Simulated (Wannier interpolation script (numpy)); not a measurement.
# Spin Hall conductivity of NbN

NbN, cubic, space group Fm3̄m (No. 225); a = 4.389 Å. The sum runs over 125 × 125 × 125 k-points of a Wannier model, built from a PBE run with spin–orbit coupling in Quantum ESPRESSO on 5 × 5 × 5 points, with Fermi occupations at 300 K. σ^z_xy is the flow along x of spin along z, driven by a field along y. Values are in (ħ/e) S/cm and double in the other common unit, ħ/2e. In this cubic crystal one number holds for every such set of perpendicular axes, up to the sign.

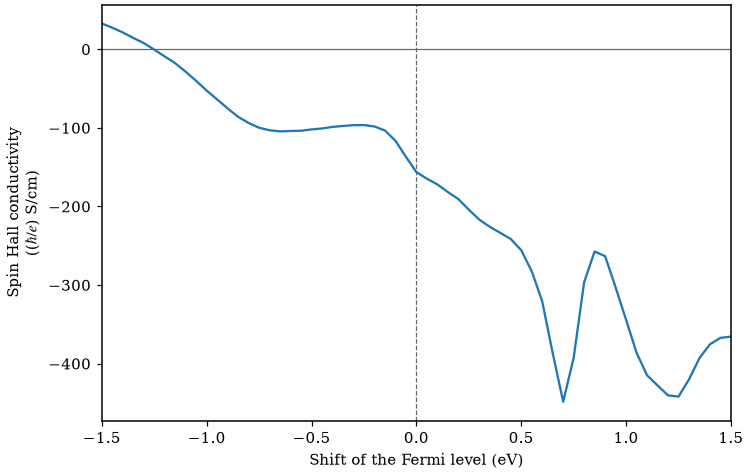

At the Fermi level the spin Hall conductivity is −156 (ħ/e) S/cm. A shift by up to 0.1 eV either way takes it anywhere between −172 and −116 (ħ/e) S/cm. The sign changes at about −1.25 eV. The curve lies farthest from zero at +0.70 eV, with −449 (ħ/e) S/cm. Other potentials or Wannier functions can move such values by a tenth or more. Small kinks in the curve can come from the finite mesh. The shift moves the filling alone; the bands stay those of the pure crystal. The sum holds the intrinsic contribution only, without scattering.

Unless a measurement is named, the values are calculated.

Wall times in the study that this comes from, which may hold more runs than are used here (PBE, spin-orbit, NbN, 2 atoms, cutoff 966 eV), on shared hosts:

| program | run | k-mesh | hardware | wall time |
| --- | --- | --- | --- | --- |
| Quantum ESPRESSO's pw.x | SCF | 8×8×8 | 4 MPI ranks of Intel Xeon 6975P-C (Granite Rapids) | 6 s |
| Quantum ESPRESSO's pw.x | states at fixed density | 5×5×5 | 4 MPI ranks of Intel Xeon 6975P-C (Granite Rapids) | 20 s |
| Wannier interpolation script | sums over meshes up to 125×125×125 | 5×5×5 | 4 threads of Intel Xeon 6975P-C (Granite Rapids) | 24 s |

Each time is that of one step. Some steps read the files of earlier runs, which need not all be listed here.
